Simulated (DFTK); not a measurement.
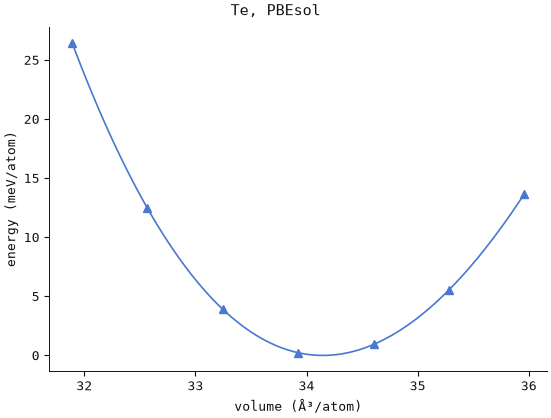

The plot gives the computed energy against volume for Te, space group P3_121 (No. 152).

The given structure:
```yaml
crystal:
  lattice:
    - [4.45400, 0.00000, 0.00000]
    - [-2.22700, 3.85728, 0.00000]
    - [0.00000, 0.00000, 5.92400]
  atoms:
    - { symbol: Te, position: [0.73100, 0.73100, 0.00000] }
    - { symbol: Te, position: [0.00000, 0.26900, 0.66667] }
    - { symbol: Te, position: [0.26900, 0.00000, 0.33333] }
```

Method: plane-wave DFT, no spin polarisation; energies at scaled volumes of the given cell, shape and fractions fixed, counted from the fit's minimum, third-order Birch-Murnaghan fit (DFTK 0.8.2). Level: PBEsol.

```tsv
setting	value
k mesh	5×5×4
occupations	Fermi–Dirac
smearing width	0.05 eV
potentials	cp2k.nc.sr.pbe.v0_1.largecore.gth
wave cutoff	544.2 eV
```

From this curve and the settings, what does the calculation give for the pressure at the same points?

The pressure falls from 3.88 GPa at volume 31.89 Å³/atom to −2.41 GPa at 35.96 Å³/atom, and changes sign near 34.07 Å³/atom.

```
volume (Å³/atom)  pressure (GPa)
           31.89            3.88
           32.57            2.52
           33.25            1.30
           33.93            0.21
           34.60           -0.77
           35.28           -1.64
           35.96           -2.41
```

Note: shape and atomic fractions are frozen while scaling, which makes layered, chain and framework solids too stiff.

Timing: the PBEsol equation of state behind this (3 atoms in its input) took 3.7 min on one thread of Intel Xeon 6975P-C (Granite Rapids). Command: `julia --threads=1 run.jl`. The host was shared, so the time is rough.
